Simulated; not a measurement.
**CN4O2: geometry at several levels**

Aim: geometry at several levels, for CN4O2, with the cost of each level.

Computed with an electronic-structure code (the levels named in each step, unless a step's input says otherwise).

**What was measured.**

From “Weakly-bound clusters of atmospheric molecules: infrared spectra and structural calculations of (CO2)n-(CO)m-(N2)p, (n, m, p) = (2, 1, 0), (2, 0, 1), (1, 2, 0), (1, 0, 2), (1, 1, 1), (1, 3, 0), (1, 0, 3), (1, 2, 1), (1, 1, 2)”, 2022, arxiv:2202.13233, for the gas of CN4O2: rotational constant 0.060054 ± 0.000023 cm⁻¹.

How close the calculation comes is told below.

### 1 The structure to begin with

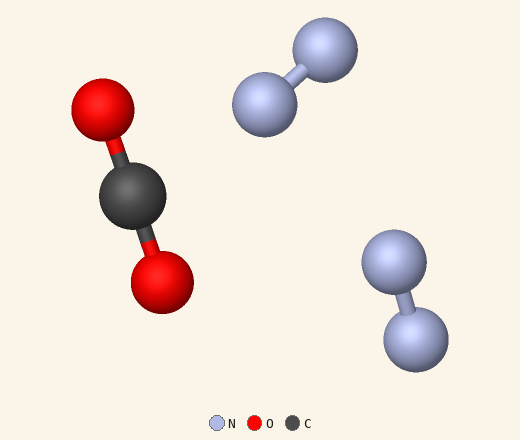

Start, viewed from a chosen angle; nitrogen light blue, oxygen red, carbon dark grey.

Structure file:

```xyz
7

N     1.0960    0.2967   -2.4710
N     1.2565    0.5202   -1.4078
N    -1.0526    2.3838    0.2846
N    -1.0706    1.2858    0.2844
O     0.0647   -1.7706   -0.0292
C    -0.0744   -1.4250    1.0525
O    -0.2097   -1.0874    2.1366
```

### 2 A rough first relaxation, PBE-D4/def2-SVP

This run stands in another session on the same molecule. It ended at:

```xyz
7

N     1.3496    0.4388   -2.4270
N     1.3627    0.2557   -1.3307
N    -1.2644    2.4634    0.4313
N    -1.2887    1.3665    0.2530
O    -0.3348   -2.0420    0.0075
C    -0.0498   -1.4378    0.9730
O     0.2354   -0.8411    1.9431
```

### 3 Relaxation, HF/STO-3G

The input, input.yaml:

```yaml
crystal:
  periodic: [false, false, false]
  atoms:
    - { symbol: "N", position_ang: [1.34962712, 0.43877615, -2.42702668] }
    - { symbol: "N", position_ang: [1.36267571, 0.25565272, -1.33074167] }
    - { symbol: "N", position_ang: [-1.26435298, 2.46339722, 0.4313438] }
    - { symbol: "N", position_ang: [-1.28873111, 1.3665464, 0.25300251] }
    - { symbol: O, position_ang: [-0.33480239, -2.04200269, 0.0074967] }
    - { symbol: C, position_ang: [-0.04983331, -1.43777769, 0.97301649] }
    - { symbol: O, position_ang: [0.23543696, -0.8410621, 1.94306885] }
basis:
  gaussian: { orbitals: STO-3G }
hamiltonian:
  xc: hf
relax:
  f_tol: 0.002
  max_steps: 150
```

Command:

```bash
> dft run input.yaml --threads 4 --pin off --max-ram 10240MiB --backend cpu --events-out ev --progress --plain --runs-dir out
```

What it wrote:

```text
Warning: RAYON_NUM_THREADS=4 ignored (pool sized by the plan → 4); use --threads N
The last accepted step is kept in <dir> (removed where the run ends without a failure and the disk answers)
Engine: dft, x86_64-unknown-linux-gnu
Functional definition: HF
  exchange = exact_x
  correlation = 0
517 factors; integrals over basis functions are off by at most 4.7e-6 eV
mean field evaluation 1: about -10882.8453 eV, gradient 3.7e1 eV
mean field evaluation 2: about -10882.8517 eV, gradient 3.7e1 eV
mean field evaluation 4: about -10886.3674 eV, gradient 1.2e0 eV
mean field evaluation 8: about -10886.3701 eV, gradient 2.7e-2 eV
mean field -10886.37012661 eV, -400.0667231064 hartree, gradient 2.8e-5 eV, S^2 0.000000; 0 other end points of the search recorded, 0 dependent functions left out
[... from here on, the SCF cycles and remarks between the steps are left out, and one step in 2 is shown ...]
relax step   1: F+E_penalty+E_count = -10886.37012661 eV  Δ(F+E_penalty+E_count) = +0.000e0 eV  max|allowed force component| = 4.327e0 eV/Å  Δτ_max = 0.0000 Å  (35 SCF iters, accepted)
relax step   2: F+E_penalty+E_count = -10886.33993292 eV  Δ(F+E_penalty+E_count) = +3.019e-2 eV  max|allowed force component| = 4.850e0 eV/Å  Δτ_max = 0.1666 Å  (35 SCF iters, rejected (line search))
relax step   4: F+E_penalty+E_count = -10886.49093174 eV  Δ(F+E_penalty+E_count) = -4.409e-4 eV  max|allowed force component| = 3.194e-1 eV/Å  Δτ_max = 0.0489 Å  (36 SCF iters, accepted)
relax step   6: F+E_penalty+E_count = -10886.49262522 eV  Δ(F+E_penalty+E_count) = -7.119e-4 eV  max|allowed force component| = 2.120e-1 eV/Å  Δτ_max = 0.0350 Å  (29 SCF iters, accepted)
relax step   8: F+E_penalty+E_count = -10886.49394357 eV  Δ(F+E_penalty+E_count) = -5.791e-4 eV  max|allowed force component| = 1.893e-1 eV/Å  Δτ_max = 0.0527 Å  (30 SCF iters, accepted)
relax step  10: F+E_penalty+E_count = -10886.49470230 eV  Δ(F+E_penalty+E_count) = -3.382e-4 eV  max|allowed force component| = 3.625e-1 eV/Å  Δτ_max = 0.1312 Å  (35 SCF iters, accepted)
relax step  12: F+E_penalty+E_count = -10886.49644977 eV  Δ(F+E_penalty+E_count) = -1.044e-3 eV  max|allowed force component| = 1.428e-2 eV/Å  Δτ_max = 0.0426 Å  (29 SCF iters, accepted)
relax step  14: F+E_penalty+E_count = -10886.49533640 eV  Δ(F+E_penalty+E_count) = +1.114e-3 eV  max|allowed force component| = 3.977e-1 eV/Å  Δτ_max = 0.1188 Å  (35 SCF iters, rejected (line search))
relax step  16: F+E_penalty+E_count = -10886.49123243 eV  Δ(F+E_penalty+E_count) = +5.227e-3 eV  max|allowed force component| = 1.231e0 eV/Å  Δτ_max = 0.0955 Å  (36 SCF iters, rejected (line search))
relax step  18: F+E_penalty+E_count = -10886.49736084 eV  Δ(F+E_penalty+E_count) = -4.201e-4 eV  max|allowed force component| = 1.394e-1 eV/Å  Δτ_max = 0.0488 Å  (36 SCF iters, accepted)
relax step  20: F+E_penalty+E_count = -10886.49813252 eV  Δ(F+E_penalty+E_count) = -4.521e-4 eV  max|allowed force component| = 1.858e-1 eV/Å  Δτ_max = 0.0321 Å  (30 SCF iters, accepted)
relax step  22: F+E_penalty+E_count = -10886.49897481 eV  Δ(F+E_penalty+E_count) = -4.232e-4 eV  max|allowed force component| = 2.097e-1 eV/Å  Δτ_max = 0.0446 Å  (37 SCF iters, accepted)
relax step  24: F+E_penalty+E_count = -10886.49993234 eV  Δ(F+E_penalty+E_count) = -5.846e-4 eV  max|allowed force component| = 2.946e-3 eV/Å  Δτ_max = 0.0300 Å  (29 SCF iters, accepted)
relax step  26: F+E_penalty+E_count = -10886.50064836 eV  Δ(F+E_penalty+E_count) = -5.825e-4 eV  max|allowed force component| = 6.026e-2 eV/Å  Δτ_max = 0.0273 Å  (30 SCF iters, accepted)
relax step  28: F+E_penalty+E_count = -10886.49837085 eV  Δ(F+E_penalty+E_count) = +2.549e-3 eV  max|allowed force component| = 6.936e-1 eV/Å  Δτ_max = 0.1034 Å  (34 SCF iters, rejected (line search))
relax step  30: F+E_penalty+E_count = -10886.49965853 eV  Δ(F+E_penalty+E_count) = +1.394e-3 eV  max|allowed force component| = 4.748e-1 eV/Å  Δτ_max = 0.0976 Å  (34 SCF iters, rejected (line search))
relax step  32: F+E_penalty+E_count = -10886.50143284 eV  Δ(F+E_penalty+E_count) = -2.316e-4 eV  max|allowed force component| = 1.217e-1 eV/Å  Δτ_max = 0.0488 Å  (29 SCF iters, accepted)
relax step  34: F+E_penalty+E_count = -10886.50192629 eV  Δ(F+E_penalty+E_count) = -3.268e-4 eV  max|allowed force component| = 1.457e-1 eV/Å  Δτ_max = 0.0847 Å  (35 SCF iters, accepted)
relax step  36: F+E_penalty+E_count = -10886.50239528 eV  Δ(F+E_penalty+E_count) = -1.696e-4 eV  max|allowed force component| = 6.174e-2 eV/Å  Δτ_max = 0.0162 Å  (29 SCF iters, accepted)
relax step  38: F+E_penalty+E_count = -10886.50276250 eV  Δ(F+E_penalty+E_count) = -1.590e-4 eV  max|allowed force component| = 2.028e-1 eV/Å  Δτ_max = 0.1345 Å  (30 SCF iters, accepted)
relax step  40: F+E_penalty+E_count = -10886.50295651 eV  Δ(F+E_penalty+E_count) = -6.495e-5 eV  max|allowed force component| = 1.255e-1 eV/Å  Δτ_max = 0.0138 Å  (29 SCF iters, accepted)
relax step  42: F+E_penalty+E_count = -10886.50322834 eV  Δ(F+E_penalty+E_count) = -1.843e-4 eV  max|allowed force component| = 7.528e-2 eV/Å  Δτ_max = 0.0706 Å  (29 SCF iters, accepted)
relax step  44: F+E_penalty+E_count = -10886.50330977 eV  Δ(F+E_penalty+E_count) = -8.143e-5 eV  max|allowed force component| = 1.317e-1 eV/Å  Δτ_max = 0.0331 Å  (30 SCF iters, accepted)
relax step  46: F+E_penalty+E_count = -10886.50347784 eV  Δ(F+E_penalty+E_count) = -1.178e-4 eV  max|allowed force component| = 2.690e-2 eV/Å  Δτ_max = 0.0472 Å  (29 SCF iters, accepted)
relax step  48: F+E_penalty+E_count = -10886.50359031 eV  Δ(F+E_penalty+E_count) = -7.712e-5 eV  max|allowed force component| = 4.398e-2 eV/Å  Δτ_max = 0.0169 Å  (29 SCF iters, accepted)
relax step  50: F+E_penalty+E_count = -10886.50371177 eV  Δ(F+E_penalty+E_count) = -8.979e-5 eV  max|allowed force component| = 7.906e-2 eV/Å  Δτ_max = 0.0573 Å  (28 SCF iters, accepted)
relax step  52: F+E_penalty+E_count = -10886.50381680 eV  Δ(F+E_penalty+E_count) = -5.174e-5 eV  max|allowed force component| = 8.417e-2 eV/Å  Δτ_max = 0.0121 Å  (29 SCF iters, accepted)
relax step  54: F+E_penalty+E_count = -10886.50395647 eV  Δ(F+E_penalty+E_count) = -8.812e-5 eV  max|allowed force component| = 4.440e-2 eV/Å  Δτ_max = 0.0614 Å  (29 SCF iters, accepted)
relax step  56: F+E_penalty+E_count = -10886.50400612 eV  Δ(F+E_penalty+E_count) = -4.965e-5 eV  max|allowed force component| = 4.391e-2 eV/Å  Δτ_max = 0.0344 Å  (28 SCF iters, accepted)
relax step  58: F+E_penalty+E_count = -10886.50406643 eV  Δ(F+E_penalty+E_count) = -6.031e-5 eV  max|allowed force component| = 3.160e-2 eV/Å  Δτ_max = 0.0445 Å  (28 SCF iters, accepted)
relax step  60: F+E_penalty+E_count = -10886.50412009 eV  Δ(F+E_penalty+E_count) = -1.011e-5 eV  max|allowed force component| = 6.202e-2 eV/Å  Δτ_max = 0.0296 Å  (27 SCF iters, accepted)
relax step  62: F+E_penalty+E_count = -10886.50418296 eV  Δ(F+E_penalty+E_count) = -3.458e-5 eV  max|allowed force component| = 1.992e-2 eV/Å  Δτ_max = 0.0190 Å  (29 SCF iters, accepted)
relax step  64: F+E_penalty+E_count = -10886.50350136 eV  Δ(F+E_penalty+E_count) = +7.387e-4 eV  max|allowed force component| = 3.454e-1 eV/Å  Δτ_max = 0.1828 Å  (31 SCF iters, rejected (line search))
relax step  66: F+E_penalty+E_count = -10886.50427131 eV  Δ(F+E_penalty+E_count) = -3.127e-5 eV  max|allowed force component| = 5.898e-2 eV/Å  Δτ_max = 0.0436 Å  (29 SCF iters, accepted)
relax step  68: F+E_penalty+E_count = -10886.50432298 eV  Δ(F+E_penalty+E_count) = -9.832e-6 eV  max|allowed force component| = 7.944e-2 eV/Å  Δτ_max = 0.0446 Å  (26 SCF iters, accepted)
relax step  70: F+E_penalty+E_count = -10886.50437507 eV  Δ(F+E_penalty+E_count) = -1.546e-5 eV  max|allowed force component| = 1.622e-2 eV/Å  Δτ_max = 0.0071 Å  (26 SCF iters, accepted)
relax step  72: F+E_penalty+E_count = -10886.50440259 eV  Δ(F+E_penalty+E_count) = -6.521e-6 eV  max|allowed force component| = 6.500e-2 eV/Å  Δτ_max = 0.0765 Å  (26 SCF iters, accepted)
relax step  74: F+E_penalty+E_count = -10886.50443871 eV  Δ(F+E_penalty+E_count) = -1.032e-5 eV  max|allowed force component| = 8.678e-3 eV/Å  Δτ_max = 0.0065 Å  (26 SCF iters, accepted)
relax step  76: F+E_penalty+E_count = -10886.50445398 eV  Δ(F+E_penalty+E_count) = -1.362e-6 eV  max|allowed force component| = 4.904e-2 eV/Å  Δτ_max = 0.0327 Å  (26 SCF iters, accepted)
relax step  78: F+E_penalty+E_count = -10886.50447364 eV  Δ(F+E_penalty+E_count) = -7.567e-6 eV  max|allowed force component| = 1.278e-2 eV/Å  Δτ_max = 0.0069 Å  (26 SCF iters, accepted)
relax step  80: F+E_penalty+E_count = -10886.50442771 eV  Δ(F+E_penalty+E_count) = +6.012e-5 eV  max|allowed force component| = 9.722e-2 eV/Å  Δτ_max = 0.1060 Å  (32 SCF iters, rejected (line search))
relax step  82: F+E_penalty+E_count = -10886.50440576 eV  Δ(F+E_penalty+E_count) = +1.033e-4 eV  max|allowed force component| = 1.112e-1 eV/Å  Δτ_max = 0.0937 Å  (32 SCF iters, rejected (line search))
relax step  84: F+E_penalty+E_count = -10886.50453321 eV  Δ(F+E_penalty+E_count) = -1.439e-5 eV  max|allowed force component| = 1.598e-2 eV/Å  Δτ_max = 0.0373 Å  (26 SCF iters, accepted)
relax step  86: F+E_penalty+E_count = -10886.50454343 eV  Δ(F+E_penalty+E_count) = -1.022e-5 eV  max|allowed force component| = 1.031e-2 eV/Å  Δτ_max = 0.0142 Å  (25 SCF iters, accepted)
relax step  88: F+E_penalty+E_count = -10886.50455776 eV  Δ(F+E_penalty+E_count) = -9.112e-6 eV  max|allowed force component| = 1.290e-2 eV/Å  Δτ_max = 0.0053 Å  (26 SCF iters, accepted)
relax step  90: F+E_penalty+E_count = -10886.50457451 eV  Δ(F+E_penalty+E_count) = -1.063e-5 eV  max|allowed force component| = 2.655e-2 eV/Å  Δτ_max = 0.0502 Å  (25 SCF iters, accepted)
relax step  92: F+E_penalty+E_count = -10886.50458387 eV  Δ(F+E_penalty+E_count) = -9.357e-6 eV  max|allowed force component| = 5.840e-3 eV/Å  Δτ_max = 0.0212 Å  (26 SCF iters, accepted)
relax step  94: F+E_penalty+E_count = -10886.50459536 eV  Δ(F+E_penalty+E_count) = -4.832e-6 eV  max|allowed force component| = 1.579e-2 eV/Å  Δτ_max = 0.0076 Å  (25 SCF iters, accepted)
relax step  96: F+E_penalty+E_count = -10886.50460572 eV  Δ(F+E_penalty+E_count) = -7.399e-6 eV  max|allowed force component| = 1.230e-2 eV/Å  Δτ_max = 0.0301 Å  (26 SCF iters, accepted)
relax step  98: F+E_penalty+E_count = -10886.50461252 eV  Δ(F+E_penalty+E_count) = -6.800e-6 eV  max|allowed force component| = 7.389e-3 eV/Å  Δτ_max = 0.0287 Å  (26 SCF iters, accepted)
relax step 100: F+E_penalty+E_count = -10886.50461646 eV  Δ(F+E_penalty+E_count) = -3.937e-6 eV  max|allowed force component| = 4.615e-3 eV/Å  Δτ_max = 0.0176 Å  (26 SCF iters, accepted)
relax step 102: F+E_penalty+E_count = -10886.50462032 eV  Δ(F+E_penalty+E_count) = -3.863e-6 eV  max|allowed force component| = 6.822e-3 eV/Å  Δτ_max = 0.0195 Å  (26 SCF iters, accepted)
relax step 104: F+E_penalty+E_count = -10886.50462393 eV  Δ(F+E_penalty+E_count) = -1.500e-6 eV  max|allowed force component| = 8.363e-3 eV/Å  Δτ_max = 0.0023 Å  (26 SCF iters, accepted)
relax step 106: F+E_penalty+E_count = -10886.50463105 eV  Δ(F+E_penalty+E_count) = -5.238e-6 eV  max|allowed force component| = 7.452e-3 eV/Å  Δτ_max = 0.0348 Å  (26 SCF iters, accepted)
relax step 108: F+E_penalty+E_count = -10886.50463441 eV  Δ(F+E_penalty+E_count) = -3.367e-6 eV  max|allowed force component| = 7.161e-3 eV/Å  Δτ_max = 0.0204 Å  (26 SCF iters, accepted)
relax step 110: F+E_penalty+E_count = -10886.50463791 eV  Δ(F+E_penalty+E_count) = -2.972e-6 eV  max|allowed force component| = 5.981e-3 eV/Å  Δτ_max = 0.0044 Å  (26 SCF iters, accepted)
relax step 112: F+E_penalty+E_count = -10886.50464079 eV  Δ(F+E_penalty+E_count) = -2.063e-6 eV  max|allowed force component| = 1.157e-3 eV/Å  Δτ_max = 0.0142 Å  (26 SCF iters, accepted)
[... 1 line left out ...]
mean field -10886.50464079 eV, -400.0716664111 hartree, gradient 4.6e-5 eV, S^2 0.000000; 1 other end points of the search recorded, 0 dependent functions left out
[... 2 lines left out ...]
Total energy: -10886.50464079 eV, -400.0716664111 hartree
Atom 0 at     3.067623    -1.278247    -2.617089 Å, force    -0.001157     0.000231     0.001040 eV/Å
Atom 1 at     2.253511    -1.031111    -1.867770 Å, force     0.001154    -0.000236    -0.001018 eV/Å
Atom 2 at    -3.036037     2.081235     2.078655 Å, force     0.000666    -0.000641    -0.000385 eV/Å
Atom 3 at    -2.238582     1.441616     1.588471 Å, force    -0.000658     0.000635     0.000403 eV/Å
Atom 4 at    -0.827859    -0.799714    -0.506324 Å, force     0.000102     0.000442    -0.000182 eV/Å
Atom 5 at    -0.012119    -0.335202     0.221658 Å, force    -0.000214    -0.000902     0.000272 eV/Å
Atom 6 at     0.803482     0.124953     0.952560 Å, force     0.000106     0.000471    -0.000130 eV/Å
Dipole moment:     0.000187     0.005550    -0.003719 e Å
```

Wall time 64 s (4 threads of Intel Xeon at 2.50GHz (Skylake/Cascade Lake), shared host); peak memory 0.1 GiB.

Step by step:

```
step  E - E(step 1) (eV)  largest force component (eV/Å)
   1              0.0000                          4.3275
   2              0.0302                          4.8497
   3             -0.1204                          0.5639
   4             -0.1208                          0.3194
   5             -0.1218                          0.2564
   6             -0.1225                          0.2120
   7             -0.1232                          0.2683
   8             -0.1238                          0.1893
   9             -0.1242                          0.1114
  10             -0.1246                          0.3625
  11             -0.1253                          0.3302
  12             -0.1263                          0.0143
  13             -0.1263                          0.0143
  14             -0.1252                          0.3977
  15             -0.1263                          0.0380
  16             -0.1211                          1.2314
  17             -0.1268                          0.0036
  18             -0.1272                          0.1394
  19             -0.1276                          0.1697
  20             -0.1280                          0.1858
  21             -0.1284                          0.1686
  22             -0.1288                          0.2097
  23             -0.1292                          0.2088
  24             -0.1298                          0.0029
  25             -0.1299                          0.1488
  26             -0.1305                          0.0603
  27             -0.1308                          0.0020
  28             -0.1282                          0.6936
  29             -0.1309                          0.0029
  30             -0.1295                          0.4748
  31             -0.1311                          0.0021
  32             -0.1313                          0.1217
  33             -0.1315                          0.0831
  34             -0.1318                          0.1457
  35             -0.1321                          0.1376
  36             -0.1323                          0.0617
  37             -0.1325                          0.0717
  38             -0.1326                          0.2028
  39             -0.1328                          0.1359
  40             -0.1328                          0.1255
  41             -0.1329                          0.1142
  42             -0.1331                          0.0753
  43             -0.1331                          0.2228
  44             -0.1332                          0.1317
  45             -0.1332                          0.1006
  46             -0.1334                          0.0269
  47             -0.1334                          0.1384
  48             -0.1335                          0.0440
  49             -0.1335                          0.0235
  50             -0.1336                          0.0791
  51             -0.1336                          0.1254
  52             -0.1337                          0.0842
  53             -0.1337                          0.0525
  54             -0.1338                          0.0444
  55             -0.1338                          0.1501
  56             -0.1339                          0.0439
  57             -0.1339                          0.1386
  58             -0.1339                          0.0316
  59             -0.1340                          0.0456
  60             -0.1340                          0.0620
  61             -0.1340                          0.0430
  62             -0.1341                          0.0199
  63             -0.1341                          0.0174
  64             -0.1334                          0.3454
  65             -0.1341                          0.1291
  66             -0.1341                          0.0590
  67             -0.1342                          0.0504
  68             -0.1342                          0.0794
  69             -0.1342                          0.0355
  70             -0.1342                          0.0162
  71             -0.1343                          0.0110
  72             -0.1343                          0.0650
  73             -0.1343                          0.0339
  74             -0.1343                          0.0087
  75             -0.1343                          0.0292
  76             -0.1343                          0.0490
  77             -0.1343                          0.0243
  78             -0.1343                          0.0128
  79             -0.1344                          0.0014
  80             -0.1343                          0.0972
  81             -0.1344                          0.0189
  82             -0.1343                          0.1112
  83             -0.1344                          0.0030
  84             -0.1344                          0.0160
  85             -0.1344                          0.0828
  86             -0.1344                          0.0103
  87             -0.1344                          0.0301
  88             -0.1344                          0.0129
  89             -0.1344                          0.0006
  90             -0.1344                          0.0265
  91             -0.1344                          0.0486
  92             -0.1345                          0.0058
  93             -0.1345                          0.0203
  94             -0.1345                          0.0158
  95             -0.1345                          0.0101
  96             -0.1345                          0.0123
  97             -0.1345                          0.0517
  98             -0.1345                          0.0074
  99             -0.1345                          0.0507
 100             -0.1345                          0.0046
 101             -0.1345                          0.0397
 102             -0.1345                          0.0068
 103             -0.1345                          0.0171
 104             -0.1345                          0.0084
 105             -0.1345                          0.0038
 106             -0.1345                          0.0075
 107             -0.1344                          0.0892
 108             -0.1345                          0.0072
 109             -0.1345                          0.0189
 110             -0.1345                          0.0060
 111             -0.1345                          0.0014
 112             -0.1345                          0.0012
```

Step 1 is the start. Steps 2, 14, 16, 28, 30, 43, 55, 57 and more were tried and not accepted.

Before: Bond lengths: N1–N2 1.112 Å, N3–N4 1.112 Å, O5–C6 1.174 Å, C6–O7 1.174 Å. Angles: O5–C6–O7 179.6°.

After: Bond lengths: N1–N2 1.134 Å, N3–N4 1.134 Å, O5–C6 1.188 Å, C6–O7 1.188 Å. Angles: O5–C6–O7 179.7°.

(Continued in part 2 of 2.)
